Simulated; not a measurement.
# Structure of TlF

TlF in the orthorhombic space group Pbcm, with a = 5.887 Å, b = 5.288 Å and c = 4.913 Å. This is the relaxed structure, by LDA.

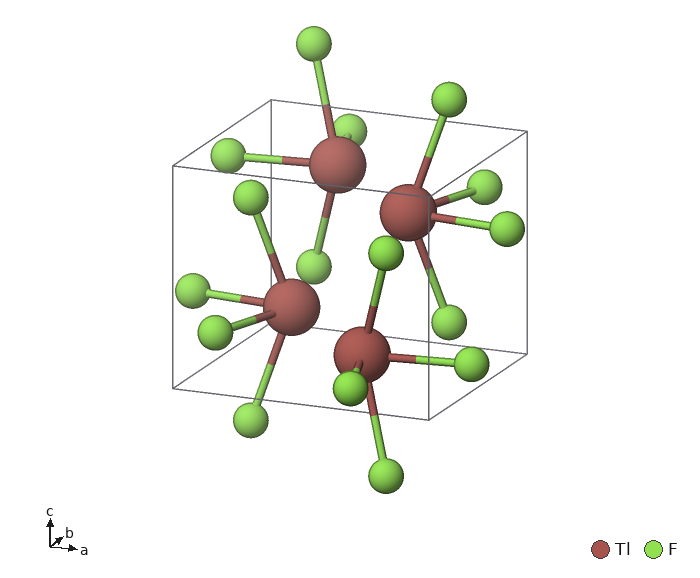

Thin lines mark the conventional cell. Atoms beyond the cell are drawn where they complete the neighbours of those inside.

Each Tl has four F neighbours, two at 2.41–2.47 Å and two at 2.61 Å. Each F is bound to four Tl. The bonds drawn link the atoms into layers; none run from one layer to the next.

With 4 formula units in a cell of 152.9 Å³ the density is 9.70 g/cm³. Whether TlF takes this structure at room conditions isn't tested here.

Measured cost: 2.7 min on 1 thread of Arm Neoverse V1, shared host (cell relaxation, LDA, TlF, 8 atoms, k-mesh 5×5×5, cutoff 420 eV).
